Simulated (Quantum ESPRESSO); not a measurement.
# Carriers in Rb2Te

How do electrons and holes move in Rb2Te? Find the band edges, their curvature and the transport coefficients against doping.

Main program and level: Quantum ESPRESSO 7.5; DFT LDA, scalar-relativistic, plane waves, GBRV ultrasoft pseudopotentials.

### Step 1. Starting point

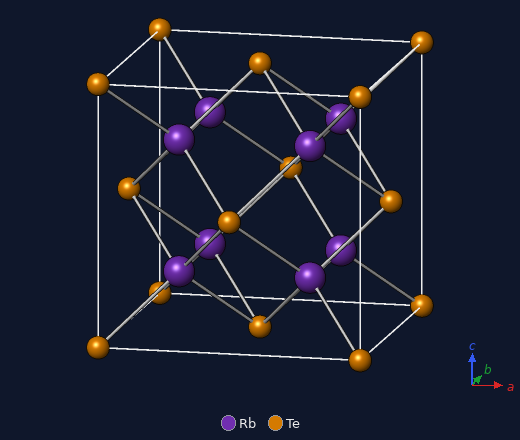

Start, viewed slightly off an axis; rubidium purple, tellurium orange. This picture shows the conventional cell, with its axes. Some periodic images of atoms are drawn too.

### Step 2. A first look on a coarse mesh

A coarse mesh with broad smearing shows cheaply whether there is a gap and how far the cell is from rest. The later settings follow from it.

Contents of probe.in:

```
 &control
    calculation='scf',
    prefix='x',
    outdir='./tmp',
    pseudo_dir='./pseudo',
    tprnfor=.true.,
    tstress=.true.,
    verbosity='high',
 /
 &system
    ibrav=0,
    nat=3,
    ntyp=2,
    ecutwfc=40.0,
    ecutrho=240.0,
    occupations='smearing',
    smearing='gaussian',
    degauss=0.01,
 /
 &electrons
    conv_thr=1.0d-07,
    mixing_beta=0.7,
    electron_maxstep=100,
 /
ATOMIC_SPECIES
 Rb     85.4678  Rb.upf
 Te    127.6000  Te.upf
CELL_PARAMETERS angstrom
     0.000000000    4.281104000    4.281104000
     4.281104000    0.000000000    4.281104000
     4.281104000    4.281104000    0.000000000
ATOMIC_POSITIONS crystal
 Rb     0.250000000   0.250000000   0.250000000
 Rb     0.750000000   0.750000000   0.750000000
 Te     0.000000000   0.000000000   0.000000000
K_POINTS automatic
 4 4 4 0 0 0
```

The run is started by

```sh
$ OMP_NUM_THREADS=1 mpirun -n 4 pw.x -nk 4 -in probe.in > probe.out
```

Log:

```text
Program PWSCF v.7.5

     This program is part of the open-source Quantum ESPRESSO suite
     for quantum simulation of materials; please cite
         "P. Giannozzi et al., J. Phys.:Condens. Matter 21 395502 (2009);
         "P. Giannozzi et al., J. Phys.:Condens. Matter 29 465901 (2017);
         "P. Giannozzi et al., J. Chem. Phys. 152 154105 (2020);
     in publications or presentations arising from this work. More details at

     Message from routine setup:
     using ibrav=0 with symmetry is DISCOURAGED, use correct ibrav instead

     G-vector sticks info
     --------------------
     sticks:   dense  smooth     PW     G-vecs:    dense   smooth      PW
     Sum        2161    1429    421                66299    36085    5577

     Using Slab Decomposition

     bravais-lattice index     =            0
     lattice parameter (alat)  =      11.4411  a.u.
     unit-cell volume          =    1058.9951 (a.u.)^3
     number of atoms/cell      =            3
     number of atomic types    =            2
     number of electrons       =        24.00
     number of Kohn-Sham states=           16
     kinetic-energy cutoff     =      40.0000  Ry
     charge density cutoff     =     240.0000  Ry
     scf convergence threshold =      1.0E-07
     mixing beta               =       0.7000
     number of iterations used =            8  plain     mixing
     Exchange-correlation= SLA  PZ   NOGX NOGC
                           (   1   1   0   0   0   0   0)

     celldm(1)=  11.441149  celldm(2)=   0.000000  celldm(3)=   0.000000
     celldm(4)=   0.000000  celldm(5)=   0.000000  celldm(6)=   0.000000

     crystal axes: (cart. coord. in units of alat)
               a(1) = (   0.000000   0.707107   0.707107 )
               a(2) = (   0.707107   0.000000   0.707107 )
               a(3) = (   0.707107   0.707107   0.000000 )

     reciprocal axes: (cart. coord. in units 2 pi/alat)
               b(1) = ( -0.707107  0.707107  0.707107 )
               b(2) = (  0.707107 -0.707107  0.707107 )
               b(3) = (  0.707107  0.707107 -0.707107 )

     PseudoPot. # 1 for Rb read from file:
     ./pseudo/Rb.upf
     Pseudo is Ultrasoft + core correction, Zval =  9.0
     Using radial grid of  881 points,  6 beta functions with:
                l(1) =   0
                l(2) =   0
                l(3) =   1
                l(4) =   1
                l(5) =   2
                l(6) =   2
     Q(r) pseudized with  8 coefficients,  rinner =    1.900   1.900   1.900
                                                       1.900   1.900

     PseudoPot. # 2 for Te read from file:
     ./pseudo/Te.upf
     Pseudo is Ultrasoft + core correction, Zval =  6.0
     Using radial grid of  891 points,  5 beta functions with:
                l(1) =   0
                l(2) =   0
                l(3) =   1
                l(4) =   1
                l(5) =   2
     Q(r) pseudized with  6 coefficients,  rinner =    1.800   1.800   1.800
                                                       1.800   1.800

     atomic species   valence    mass     pseudopotential
     Rb                9.00    85.46780     Rb( 1.00)
     Te                6.00   127.60000     Te( 1.00)

     48 Sym. Ops., with inversion, found

                                    s                        frac. trans.

      isym =  1     identity

 cryst.   s( 1) = (     1          0          0      )
                  (     0          1          0      )
                  (     0          0          1      )

 cart.    s( 1) = (  1.0000000 -0.0000000  0.0000000 )
                  ( -0.0000000  1.0000000  0.0000000 )
                  ( -0.0000000  0.0000000  1.0000000 )

      isym =  2     180 deg rotation - cart. axis [0,0,1]

 cryst.   s( 2) = (     0          1         -1      )
                  (     1          0         -1      )
                  (     0          0         -1      )

 cart.    s( 2) = ( -1.0000000  0.0000000  0.0000000 )
                  (  0.0000000 -1.0000000  0.0000000 )
                  (  0.0000000 -0.0000000  1.0000000 )

      isym =  3     180 deg rotation - cart. axis [0,1,0]

 cryst.   s( 3) = (     0         -1          1      )
                  (     0         -1          0      )
                  (     1         -1          0      )

 cart.    s( 3) = ( -1.0000000 -0.0000000 -0.0000000 )
                  (  0.0000000  1.0000000 -0.0000000 )
                  (  0.0000000  0.0000000 -1.0000000 )

      isym =  4     180 deg rotation - cart. axis [1,0,0]

 cryst.   s( 4) = (    -1          0          0      )
                  (    -1          0          1      )
                  (    -1          1          0      )

 cart.    s( 4) = (  1.0000000  0.0000000 -0.0000000 )
                  ( -0.0000000 -1.0000000 -0.0000000 )
                  ( -0.0000000 -0.0000000 -1.0000000 )

      isym =  5     180 deg rotation - cart. axis [1,1,0]

 cryst.   s( 5) = (    -1          0          1      )
[...]
cart.    s( 5) = ( -0.0000000  1.0000000 -0.0000000 )
[...]
isym =  6     180 deg rotation - cart. axis [1,-1,0]

 cryst.   s( 6) = (     0         -1          0      )
[...]
cart.    s( 6) = (  0.0000000 -1.0000000 -0.0000000 )
[...]
isym =  7      90 deg rotation - cart. axis [0,0,-1]

 cryst.   s( 7) = (     0          1          0      )
[...]
cart.    s( 7) = (  0.0000000  1.0000000  0.0000000 )
[...]
isym =  8      90 deg rotation - cart. axis [0,0,1]

 cryst.   s( 8) = (     1          0         -1      )
[...]
cart.    s( 8) = ( -0.0000000 -1.0000000  0.0000000 )
[...]
isym =  9     180 deg rotation - cart. axis [1,0,1]

 cryst.   s( 9) = (    -1          1          0      )
[...]
cart.    s( 9) = (  0.0000000  0.0000000  1.0000000 )
[...]
isym = 10     180 deg rotation - cart. axis [-1,0,1]

 cryst.   s(10) = (     0          0         -1      )
[...]
cart.    s(10) = ( -0.0000000  0.0000000 -1.0000000 )
[...]
isym = 11      90 deg rotation - cart. axis [0,1,0]

 cryst.   s(11) = (     0          0          1      )
[...]
cart.    s(11) = ( -0.0000000 -0.0000000  1.0000000 )
[...]
isym = 12      90 deg rotation - cart. axis [0,-1,0]

 cryst.   s(12) = (     1         -1          0      )
[...]
cart.    s(12) = (  0.0000000 -0.0000000 -1.0000000 )
[...]
End of self-consistent calculation

          k = 0.0000 0.0000 0.0000 (  4573 PWs)   bands (ev):

   -24.4244 -24.3872  -8.6171  -8.6171  -8.6171  -8.4336  -8.4336  -8.4336
    -6.6819   1.7527   1.7527   1.7527   3.6044   6.1902   6.1902   8.1661

     occupation numbers
     1.0000   1.0000   1.0000   1.0000   1.0000   1.0000   1.0000   1.0000
     1.0000   1.0000   1.0000   1.0000   0.0000   0.0000   0.0000   0.0000

          k = 0.1768 0.1768-0.1768 (  4537 PWs)   bands (ev):

   -24.4188 -24.3925  -8.6143  -8.5934  -8.5934  -8.5102  -8.4634  -8.4634
    -6.5776   1.4572   1.8149   1.8149   4.5714   6.2908   6.2909   7.0877

     occupation numbers
     1.0000   1.0000   1.0000   1.0000   1.0000   1.0000   1.0000   1.0000
     1.0000   1.0000   1.0000   1.0000   0.0000   0.0000   0.0000   0.0000

          k =-0.3536-0.3536 0.3536 (  4512 PWs)   bands (ev):

   -24.4055 -24.4055  -8.6442  -8.5444  -8.5365  -8.5365  -8.5265  -8.5265
    -6.4848   1.3365   1.8785   1.8785   5.4880   5.9040   6.4919   6.4921

     occupation numbers
     1.0000   1.0000   1.0000   1.0000   1.0000   1.0000   1.0000   1.0000
     1.0000   1.0000   1.0000   1.0000   0.0000   0.0000   0.0000   0.0000

          k = 0.3536 0.0000 0.0000 (  4552 PWs)   bands (ev):

   -24.4180 -24.3932  -8.6411  -8.6411  -8.6340  -8.5010  -8.4188  -8.4188
    -6.5506   1.3412   1.8575   1.8575   4.8713   5.7870   6.5709   6.7470

     occupation numbers
     1.0000   1.0000   1.0000   1.0000   1.0000   1.0000   1.0000   1.0000
     1.0000   1.0000   1.0000   1.0000   0.0000   0.0000   0.0000   0.0000

          k =-0.1768-0.5303 0.5303 (  4514 PWs)   bands (ev):

[...]
occupation numbers
[...]
k = 0.0000-0.3536 0.3536 (  4514 PWs)   bands (ev):

[...]
occupation numbers
[...]
k =-0.7071 0.0000 0.0000 (  4488 PWs)   bands (ev):

   -24.4115 -24.3991  -8.8090  -8.6646  -8.6646  -8.4042  -8.4042  -8.3803
    -6.4436   1.1585   1.9568   1.9568   4.7912   5.7049   7.1722   7.3648

     occupation numbers
     1.0000   1.0000   1.0000   1.0000   1.0000   1.0000   1.0000   1.0000
     1.0000   1.0000   1.0000   1.0000   0.0000   0.0000   0.0000   0.0000

          k =-0.7071 0.3536 0.0000 (  4540 PWs)   bands (ev):

   -24.4053 -24.4053  -8.7921  -8.6833  -8.5374  -8.5374  -8.3935  -8.3911
    -6.4414   1.5349   1.5349   1.9468   4.9611   6.3249   6.3249   7.2071

     occupation numbers
     1.0000   1.0000   1.0000   1.0000   1.0000   1.0000   1.0000   1.0000
     1.0000   1.0000   1.0000   1.0000   0.0000   0.0000   0.0000   0.0000

     the Fermi energy is     2.9057 ev

!    total energy              =    -133.28681185 Ry
     estimated scf accuracy    <          9.5E-09 Ry
     smearing contrib. (-TS)   =      -0.00000000 Ry
     internal energy E=F+TS    =    -133.28681185 Ry

     The total energy is F=E-TS. E is the sum of the following terms:
     one-electron contribution =     -41.33430285 Ry
     hartree contribution      =      26.26192700 Ry
     xc contribution           =     -40.49256602 Ry
     ewald contribution        =     -77.72186998 Ry

     convergence has been achieved in   7 iterations

     negative rho (up, down):  1.272E-01 0.000E+00

     Forces acting on atoms (cartesian axes, Ry/au):

     atom    1 type  1   force =    -0.00000000    0.00000000    0.00000000
     atom    2 type  1   force =     0.00000000    0.00000000   -0.00000000
     atom    3 type  2   force =     0.00000000   -0.00000000   -0.00000000
     The non-local contrib.  to forces
     atom    1 type  1   force =    -0.00000000    0.00000000    0.00000000
     atom    2 type  1   force =    -0.00000000    0.00000000   -0.00000000
     atom    3 type  2   force =     0.00000000    0.00000000    0.00000000
     The ionic contribution  to forces
     atom    1 type  1   force =    -0.00000000    0.00000000   -0.00000000
     atom    2 type  1   force =     0.00000000   -0.00000000   -0.00000000
     atom    3 type  2   force =    -0.00000000   -0.00000000   -0.00000000
     The local contribution  to forces
     atom    1 type  1   force =     0.00000000    0.00000000    0.00000000
     atom    2 type  1   force =     0.00000000    0.00000000    0.00000000
     atom    3 type  2   force =    -0.00000000   -0.00000000    0.00000000
     The core correction contribution to forces
     atom    1 type  1   force =     0.00000000   -0.00000000    0.00000000
     atom    2 type  1   force =    -0.00000000   -0.00000000   -0.00000000
     atom    3 type  2   force =    -0.00000000   -0.00000000    0.00000000
     The Hubbard contrib.    to forces
     atom    1 type  1   force =     0.00000000    0.00000000    0.00000000
     atom    2 type  1   force =     0.00000000    0.00000000    0.00000000
     atom    3 type  2   force =     0.00000000    0.00000000    0.00000000
     The SCF correction term to forces
     atom    1 type  1   force =     0.00000000   -0.00000000    0.00000000
     atom    2 type  1   force =    -0.00000000    0.00000000    0.00000000
     atom    3 type  2   force =    -0.00000000   -0.00000000   -0.00000000

     Total force =     0.000000     Total SCF correction =     0.000000

     Computing stress (Cartesian axis) and pressure

     negative rho (up, down):  1.272E-01 0.000E+00
          total   stress  (Ry/bohr**3)                   (kbar)     P=      -12.70
  -0.00008635  -0.00000000  -0.00000000          -12.70       -0.00       -0.00
  -0.00000000  -0.00008635  -0.00000000           -0.00      -12.70       -0.00
  -0.00000000  -0.00000000  -0.00008635           -0.00       -0.00      -12.70

     kinetic stress (kbar)   3534.72      0.00      0.00
                                0.00   3534.72      0.00
                                0.00      0.00   3534.72

     local   stress (kbar)  -1306.54      0.00      0.00
                                0.00  -1306.54      0.00
                                0.00      0.00  -1306.54

     nonloc. stress (kbar)   1333.71     -0.00     -0.00
                               -0.00   1333.71     -0.00
                                0.00     -0.00   1333.71

     hartree stress (kbar)   1216.02     -0.00      0.00
                               -0.00   1216.02      0.00
                                0.00      0.00   1216.02

     exc-cor stress (kbar)   1996.91      0.00      0.00
                                0.00   1996.91      0.00
                                0.00      0.00   1996.91

     corecor stress (kbar)  -3188.72     -0.00      0.00
                               -0.00  -3188.72     -0.00
                                0.00     -0.00  -3188.72

     ewald   stress (kbar)  -3598.78      0.00      0.00
                                0.00  -3598.78      0.00
                                0.00      0.00  -3598.78

     hubbard stress (kbar)      0.00      0.00      0.00
                                0.00      0.00      0.00
                                0.00      0.00      0.00

     DFT-D   stress (kbar)      0.00      0.00      0.00
[...]
XDM     stress (kbar)      0.00      0.00      0.00
[...]
dft-nl  stress (kbar)      0.00      0.00      0.00
                                0.00      0.00      0.00
                                0.00      0.00      0.00

     TS-vdW  stress (kbar)      0.00      0.00      0.00
                                0.00      0.00      0.00
                                0.00      0.00      0.00

     MDB     stress (kbar)      0.00      0.00      0.00
                                0.00      0.00      0.00
                                0.00      0.00      0.00

     3D-RISM stress (kbar)      0.00      0.00      0.00
                                0.00      0.00      0.00
                                0.00      0.00      0.00

     Writing all to output data dir ./tmp/x.save/ :
     XML data file, charge density, pseudopotentials, collected wavefunctions

   JOB DONE.
```

Wall time 4.3 s (4 MPI ranks of Arm Neoverse V2, shared host); peak memory 0.15 GiB.

This step gave:

* free energy: -1813.4595 eV
* energy per atom: -604.4865 eV
* volume per atom: 52.31 Å³
* pressure: -1.27 GPa
* gap on the ground-state mesh: 1.648 eV

The cell starts stretched (-1.3 GPa), and the mesh shows a gap of 1.65 eV.

[end of part 1 of 5]

[Launcher and loader lines and one remark on files are left out of these logs.]

[Logs are printed without paths, hosts, clocks, repeated set-up lines and the standing remarks that a program may print on its own settings, such as how far it seeks lower states.]

[Hosts, paths, dates, database ids (printed as entryN), source tags and the programs' standing remarks are cut or masked in the printed files.]
